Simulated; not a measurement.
# Counting the atoms in a cell of SnO

SnO, orthorhombic, space group Pmn2₁ (No. 31), a = 3.316 Å, b = 5.705 Å and c = 3.894 Å. Cell and atoms were relaxed with PBEsol.

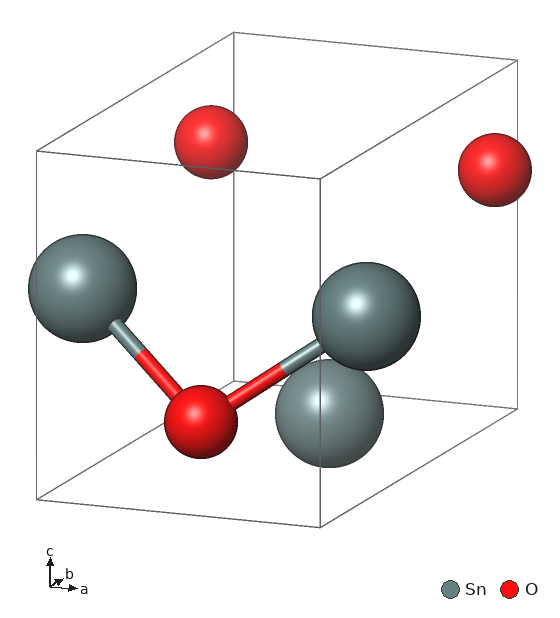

The picture shows more atoms than one cell owns: a corner is shared by eight cells, an edge by four and a face by two. That gives:

| element | place | drawn | share of each | atoms |
| --- | --- | --- | --- | --- |
| Sn | on a face | 2 | 1/2 | 1 |
| Sn | inside | 1 | 1 | 1 |
| O | on a face | 2 | 1/2 | 1 |
| O | inside | 1 | 1 | 1 |

So the cell holds 2 Sn and 2 O, which is two formula units of SnO.

Its volume is 73.66 Å³ and the atoms in it weigh 269.42 u, so the density is 269.42 × 1.6605 / 73.66 = 6.07 g/cm³.

The structure is taken as given: this run doesn't tell whether it is the form that the compound takes at room conditions.

The run (cell relaxation, PBEsol, SnO, 4 atoms, k-mesh 8×6×8, cutoff 420 eV) took 13 s on 2 threads of Intel Xeon Platinum 8488C (Sapphire Rapids), shared host.
